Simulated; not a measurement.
# The two refractive indices of TiO₂

Rutile (TiO₂) in the tetragonal space group P4₂/mnm, a = 4.592 Å and c = 2.957 Å. The response was computed with r²SCAN, from independent transitions between the bands, on a mesh of 6 × 6 × 10 k-points with the bands interpolated in between.

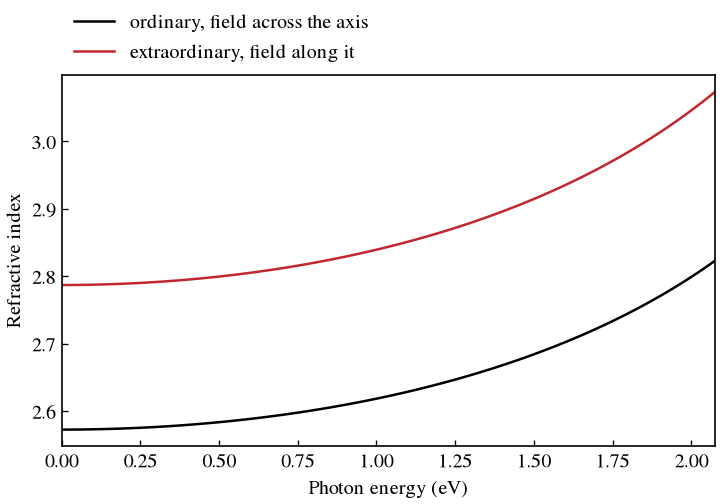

| photon energy (eV) | ordinary | extraordinary | difference |
| --- | --- | --- | --- |
| 0 | 2.573 | 2.787 | 0.214 |
| 1 | 2.619 | 2.840 | 0.221 |

In this calculation the crystal is optically positive below the gap: light polarised along the optic axis sees the higher index, and the difference far below the gap is 0.214. At 2.0 eV, just below the smallest vertical gap of 2.23 eV, it is 0.247. Local fields are left out. They act differently on the two directions and can change the difference.

Excitons, which would raise the index near the gap, are left out. r²SCAN as a rule gives too small a gap, and with it too large a refractive index.

Run time: 27 s on 4 threads of Intel Xeon Platinum 8488C (Sapphire Rapids), shared host (SCF, optical response and bands, r2SCAN, TiO2, 6 atoms, k-mesh 5×5×8, cutoff 500 eV, dense mesh 6×6×10).
